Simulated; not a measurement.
# Phonons of TaN under compression and expansion

TaN in the hexagonal space group P6̄m2, with a = 2.936 Å and c = 2.885 Å. Phonons computed with r²SCAN in the unnamed code at this volume V and at 0.97 and 1.03 V.

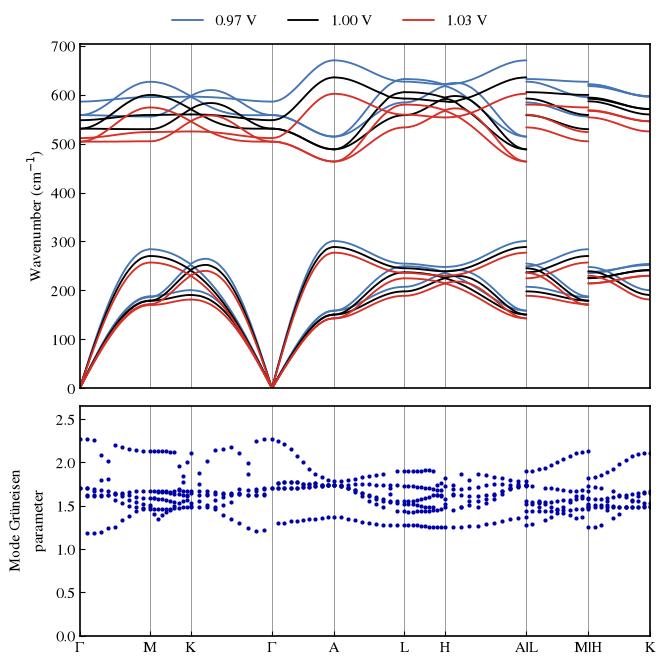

From 97 to 103 % of the volume the highest frequency goes from 670 cm⁻¹ to 602 cm⁻¹. Every branch softens as the crystal expands. The lower panel gives the mode Grüneisen parameters, −d ln ω / d ln V, one dot for each branch and wavevector. Their median on this path is 1.63.

Wall times in the study that this comes from, which may hold more runs than are used here (unnamed code, r2SCAN, TaN, 2 atoms, cutoff 500 eV), all on 4 threads of Arm Neoverse V2, shared host:

| run | k-mesh | q-mesh | runs | wall time |
| --- | --- | --- | --- | --- |
| SCF | 9×9×6 | – | 1 | 0.96 s |
| cell relaxation | 15×15×14 | – | 1 | 13 s |
| cell relaxation | 15×15×16 | – | 3 | 14 to 15 s each |
| DFPT phonons | 15×15×16 | – | 1 | 1.8 min |
| DFPT phonons | 16×16×16 | 2×2×2 | 3 | 6.3 to 6.4 min each |
| SCF | 15×15×16 | – | 1 | 5.1 s |
